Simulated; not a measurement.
# C2H6FInS: a spread of methods and bases, part 2 of 2

Gaussian basis; the settings change from run to run. Earlier steps stand in the parts before.

## Step 6: rPW86-PBE/x2c-TZVPPall

This run has charge +1, multiplicity 2, D3(BJ) with three-body dispersion.

File in.yaml:

```yaml
crystal:
  periodic: [false, false, false]
  atoms:
    - {symbol: F, position_ang: [-0.402066, 1.705250, 0.210986]}
    - {symbol: C, position_ang: [-0.072754, 0.843748, 1.298193]}
    - {symbol: C, position_ang: [0.259404, -0.519573, 0.767196]}
    - {symbol: In, position_ang: [0.639013, -0.151393, -1.344117]}
    - {symbol: S, position_ang: [-1.011787, -1.014632, -2.851241]}
    - {symbol: H, position_ang: [-0.945147, 0.870696, 1.953600]}
    - {symbol: H, position_ang: [0.774017, 1.316337, 1.798459]}
    - {symbol: H, position_ang: [-0.569359, -1.221638, 0.858678]}
    - {symbol: H, position_ang: [1.136946, -0.945156, 1.254507]}
    - {symbol: H, position_ang: [2.001252, 0.587619, -2.074021]}
    - {symbol: H, position_ang: [-1.809520, -1.471258, -1.872242]}
basis:
  gaussian: {orbitals: x2c-TZVPPall}
total_charge: 1
magnetization: {spin_polarized: true, initial_magnetization: 1}
hamiltonian: {xc: {name: rPW86-PBE}, dispersion: d3bjatm}
output: {forces: true}
```

Launch:

```console
> dft run in.yaml --threads 4 --pin off --events-out ev --progress --plain --max-ram 10444MiB
```

Output (excerpt; [...] marks lines left out):

```text
Functional definition: rPW86-PBE
  name "rPW86-PBE"
  cite "Murray, Lee & Langreth, J. Chem. Theory Comput. 5, 2754 (2009) doi:10.1021/ct900365q"
  cite "Perdew, Burke & Ernzerhof, Phys. Rev. Lett. 77, 3865 (1996) doi:10.1103/PhysRevLett.77.3865"
  parent pbe
[...]
1715 factors; their error is unknown
[...]
mean field -175841.88647546 eV, -6462.0701380618 hartree, gradient 1.2e-5 eV, S^2 0.754484; 6 other end points of the search recorded, 0 dependent functions left out
[...]
reference -175841.88659917 eV, -6462.0701426078 hartree; 46, 45 occupied and 233, 234 virtual orbitals, 1715 factors
Total energy: -175842.12534869 eV, -6462.0789164909 hartree
Relativity: scalar
Atom 0 at    -0.402066     1.705250     0.210986 Å, force    -0.198272     0.302305    -0.976360 eV/Å
Atom 1 at    -0.072754     0.843748     1.298193 Å, force     0.462334     0.259949     0.510413 eV/Å
Atom 2 at     0.259404    -0.519573     0.767196 Å, force    -0.290519    -0.631336     1.483675 eV/Å
Atom 3 at     0.639013    -0.151393    -1.344117 Å, force     1.009702     0.928917     0.023415 eV/Å
Atom 4 at    -1.011787    -1.014632    -2.851241 Å, force    -0.598511    -0.680768    -0.919256 eV/Å
Atom 5 at    -0.945147     0.870696     1.953600 Å, force    -0.096187    -0.239556     0.135452 eV/Å
Atom 6 at     0.774017     1.316337     1.798459 Å, force     0.032325     0.032982     0.060537 eV/Å
Atom 7 at    -0.569359    -1.221638     0.858678 Å, force    -0.107190    -0.149607    -0.346342 eV/Å
Atom 8 at     1.136946    -0.945156     1.254507 Å, force     0.159729    -0.082264    -0.158570 eV/Å
Atom 9 at     2.001252     0.587619    -2.074021 Å, force     0.094313     0.154112     0.015959 eV/Å
Atom 10 at    -1.809520    -1.471258    -1.872242 Å, force    -0.467723     0.105266     0.171077 eV/Å
Dipole moment:    -0.162277    -0.469106     0.348085 e Å
```

It took 42 s on 4 threads of Arm Neoverse V1, shared host; peak memory 1.2 GiB.

Largest force 1.638 eV/Å, ⟨S²⟩ 0.754.

## Step 7: BHLYP/def2-TZVPP

Options: unrestricted orbitals, D3(BJ) with three-body dispersion, relativity set to none.

Changes to in.yaml since step 6:

```diff
@@ -15,6 +15,4 @@
 basis:
-  gaussian: {orbitals: x2c-TZVPPall}
-total_charge: 1
-magnetization: {spin_polarized: true, initial_magnetization: 1}
-hamiltonian: {xc: {name: rPW86-PBE}, dispersion: d3bjatm}
-output: {forces: true}
+  gaussian: {orbitals: def2-TZVPP}
+magnetization: {spin_polarized: true, initial_magnetization: 0}
+hamiltonian: {xc: {name: BHLYP}, dispersion: d3bjatm, pseudopotentials: {relativity: none}}
```

The command is unchanged.

Output:

```text
Functional definition: BHLYP
  name "BHLYP"
  cite "Becke, J. Chem. Phys. 98, 1372 (1993) doi:10.1063/1.464304"
  cite "Becke, Phys. Rev. A 38, 3098 (1988) doi:10.1103/PhysRevA.38.3098"
  cite "Lee, Yang & Parr, Phys. Rev. B 37, 785 (1988) doi:10.1103/PhysRevB.37.785"
  parameter a = 0.5
  exchange = (1 - a)*b88_x + a*exact_x
  correlation = lyp_c
1831 factors; their error is unknown
mean field evaluation 1: about -20891.1758 eV, gradient 3.3e1 eV
mean field evaluation 2: about -20891.7608 eV, gradient 3.1e1 eV
mean field evaluation 4: about -20896.2142 eV, gradient 1.2e0 eV
mean field evaluation 8: about -20896.3458 eV, gradient 4.2e-1 eV
mean field evaluation 16: about -20896.3462 eV, gradient 6.8e-5 eV
mean field -20896.34621128 eV, -767.9265592125 hartree, gradient 1.7e-5 eV, S^2 0.000000; 0 other end points of the search recorded, 0 dependent functions left out
reference -20896.34642066 eV, -767.9265669069 hartree; 32, 32 occupied and 237, 237 virtual orbitals, 1831 factors
Total energy: -20896.72003967 eV, -767.9402971522 hartree
```

Wall time 9.5 s (4 threads of Arm Neoverse V1, shared host); peak memory 1.1 GiB.

⟨S²⟩ 0.000.

## Step 8: B2GP-PLYP/def2-TZVPD

This run has multiplicity 3.

Changes to in.yaml since step 7:

```diff
@@ -15,4 +15,4 @@
 basis:
-  gaussian: {orbitals: def2-TZVPP}
-magnetization: {spin_polarized: true, initial_magnetization: 0}
-hamiltonian: {xc: {name: BHLYP}, dispersion: d3bjatm, pseudopotentials: {relativity: none}}
+  gaussian: {orbitals: def2-TZVPD}
+magnetization: {spin_polarized: true, initial_magnetization: 2}
+hamiltonian: {xc: {name: B2GP-PLYP}}
```

The command is unchanged.

Output (excerpt; [...] marks lines left out):

```text
Functional definition: B2GP-PLYP
  name "B2GP-PLYP"
  cite "Karton, Tarnopolsky, Lamère, Schatz & Martin, J. Phys. Chem. A 112, 12868 (2008) doi:10.1021/jp801805p"
  cite "Becke, Phys. Rev. A 38, 3098 (1988) doi:10.1103/PhysRevA.38.3098"
  cite "Lee, Yang & Parr, Phys. Rev. B 37, 785 (1988) doi:10.1103/PhysRevB.37.785"
[...]
1976 factors; integrals over basis functions are off by at most 9.4e-4 eV
[...]
mean field -20867.83215318 eV, -766.8786869046 hartree, gradient 8.4e-6 eV, S^2 2.013482; 8 other end points of the search recorded, 0 dependent functions left out
12 core orbitals not correlated: weight in the atoms' cores, before any rotation towards them, 1.000 or more for the frozen orbitals, at most 0.000 for the correlated occupied ones
reference -20867.83231302 eV, -766.8786927786 hartree; 21, 19 occupied and 237, 239 virtual orbitals, 1976 factors
second order -32.23593777 eV of doubles, -0.00000000 eV of singles
Total energy: -20879.43725062 eV, -767.3051663692 hartree
```

Wall time 66 s (4 threads of Arm Neoverse V1, shared host); peak memory 1.4 GiB.

⟨S²⟩ 2.013.

## Step 9: BHLYP/ANO-RCC-VTZP

Set apart from the defaults: D3(BJ) with three-body dispersion, high accuracy.

Changes to in.yaml since step 8:

```diff
@@ -15,4 +15,5 @@
 basis:
-  gaussian: {orbitals: def2-TZVPD}
-magnetization: {spin_polarized: true, initial_magnetization: 2}
-hamiltonian: {xc: {name: B2GP-PLYP}}
+  gaussian: {orbitals: ANO-RCC-VTZP}
+hamiltonian: {xc: {name: BHLYP}, dispersion: d3bjatm}
+accuracy: high
+output: {forces: true}
```

Same command.

Output (excerpt; [...] marks lines left out):

```text
Functional definition: BHLYP
  name "BHLYP"
  cite "Becke, J. Chem. Phys. 98, 1372 (1993) doi:10.1063/1.464304"
  cite "Becke, Phys. Rev. A 38, 3098 (1988) doi:10.1103/PhysRevA.38.3098"
  cite "Lee, Yang & Parr, Phys. Rev. B 37, 785 (1988) doi:10.1103/PhysRevB.37.785"
[...]
5269 factors; integrals over basis functions are off by at most 4.8e-9 eV
[...]
mean field -175785.31699804 eV, -6459.9912481105 hartree, gradient 3.6e-8 eV, S^2 0.000000; 0 other end points of the search recorded, 0 dependent functions left out
[...]
reference -175785.31703633 eV, -6459.9912495178 hartree; 46, 46 occupied and 230, 230 virtual orbitals, 5269 factors
Total energy: -175785.69065534 eV, -6460.0049797630 hartree
Relativity: scalar
Atom 0 at    -0.402066     1.705250     0.210986 Å, force     0.088456    -0.207122     0.203705 eV/Å
Atom 1 at    -0.072754     0.843748     1.298193 Å, force    -0.062212     0.204308     0.321329 eV/Å
Atom 2 at     0.259404    -0.519573     0.767196 Å, force     0.019807    -0.255021     0.095422 eV/Å
Atom 3 at     0.639013    -0.151393    -1.344117 Å, force     0.109049     0.066893    -0.015858 eV/Å
Atom 4 at    -1.011787    -1.014632    -2.851241 Å, force    -0.218791    -0.123726     0.168440 eV/Å
Atom 5 at    -0.945147     0.870696     1.953600 Å, force     0.305889     0.014154    -0.260770 eV/Å
Atom 6 at     0.774017     1.316337     1.798459 Å, force    -0.306416    -0.141443    -0.210895 eV/Å
Atom 7 at    -0.569359    -1.221638     0.858678 Å, force     0.259354     0.235490    -0.002369 eV/Å
Atom 8 at     1.136946    -0.945156     1.254507 Å, force    -0.294885     0.148099    -0.114639 eV/Å
Atom 9 at     2.001252     0.587619    -2.074021 Å, force    -0.039068    -0.022254     0.032536 eV/Å
Atom 10 at    -1.809520    -1.471258    -1.872242 Å, force     0.138817     0.080621    -0.216901 eV/Å
Dipole moment:     0.240982    -0.126850     0.739009 e Å
```

It took 6.1 min on 4 threads of Arm Neoverse V1, shared host; peak memory 3.4 GiB.

Largest force 0.402 eV/Å, dipole 3.78 D.

## Step 10: All runs side by side

```csv
level,charge,multiplicity,geometry,functions,energy (eV),time
LC-wPBE/def2-SVPD,0,1,relaxed,170,-20886.841,2.3 s
CAM-B3LYP/def2-TZVP,0,1,shaken,216,-20896.806,5 s
PBE/def2-TZVP,-1,2,relaxed,216,-20919.646,7 s
rPW86-PBE/STO-3G,0,1,relaxed,57,-170280.779,2.2 s
rPW86-PBE/x2c-TZVPPall,1,2,relaxed,279,-175842.125,42 s
BHLYP/def2-TZVPP,0,1,relaxed,269,-20896.720,9.5 s
B2GP-PLYP/def2-TZVPD,0,3,relaxed,270,-20879.437,66 s
BHLYP/ANO-RCC-VTZP,0,1,relaxed,276,-175785.691,6.1 min
```

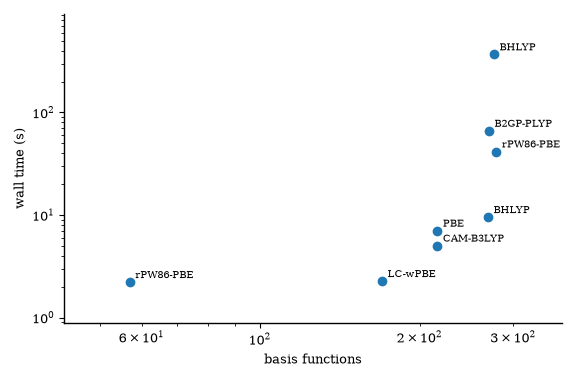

Wall time against the number of basis functions (shared host).

## Step 11: Summary of results

What follows sums up all 2 parts.

| quantity | value |
| --- | --- |
| runs | 8 |
| quickest | rPW86-PBE/STO-3G, 2.2 s |
| slowest | BHLYP/ANO-RCC-VTZP, 6.1 min |
| spread of total energies, same state and geometry | 154898.8 eV |
| dipole, same state and geometry | 1.82 to 3.87 D |

**Reading.** BHLYP/ANO-RCC-VTZP took 166 times as long as rPW86-PBE/STO-3G. The jobs differ in tasks and options as well as level. The totals spread over 154899 eV; they can't be compared across methods or bases. Some of these runs are scalar-relativistic and others not, which shifts the totals of all-electron atoms past neon by several eV an atom and more; core potentials, where a basis has them, take the core out of the total altogether. At the PBE0-D4/def2-TZVP geometry and in the same state, the sound runs without point charges leave forces up to 2.97 eV/Å (rPW86-PBE/STO-3G), against 14.6 eV/Å where the atoms were moved. At that geometry and state the dipole changes by 113 % between the lowest and highest value.
